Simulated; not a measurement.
# The crystal structure of TiS₂

TiS₂ in the trigonal space group P3̄m1; a = 3.416 Å and c = 6.573 Å. The picture shows the structure after relaxing cell and atoms with PBE.

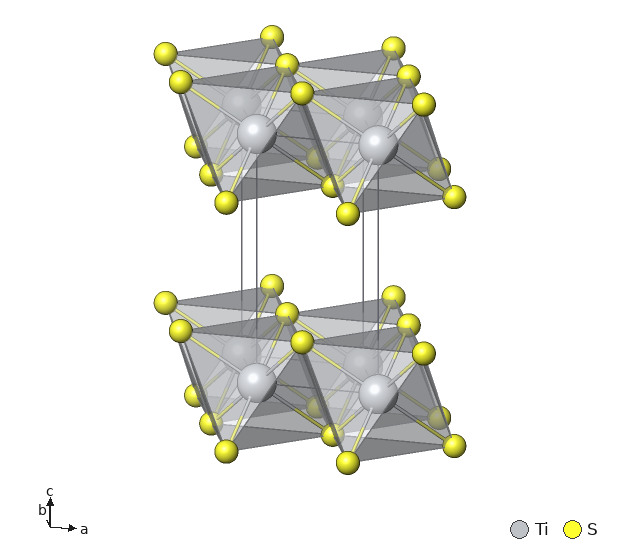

The Ti atoms sit inside the shaded polyhedra. The frame is the conventional cell. Atoms beyond the cell are drawn where they complete the neighbours of those inside.

Around each Ti lie six S, at the corners of a regular octahedron, 2.43 Å away. The TiS₆ octahedra share edges with one another. Each S is bound to three Ti. The bonds drawn link the atoms into layers; none run from one layer to the next.

The conventional cell holds 1 formula unit in 66.4 Å³, which makes a density of 2.80 g/cm³.

Cost of the run (cell relaxation, PBE, TiS2, 3 atoms, k-mesh 15×15×6, cutoff 420 eV): 4.7 s of wall time on 4 threads of Arm Neoverse V2, shared host.
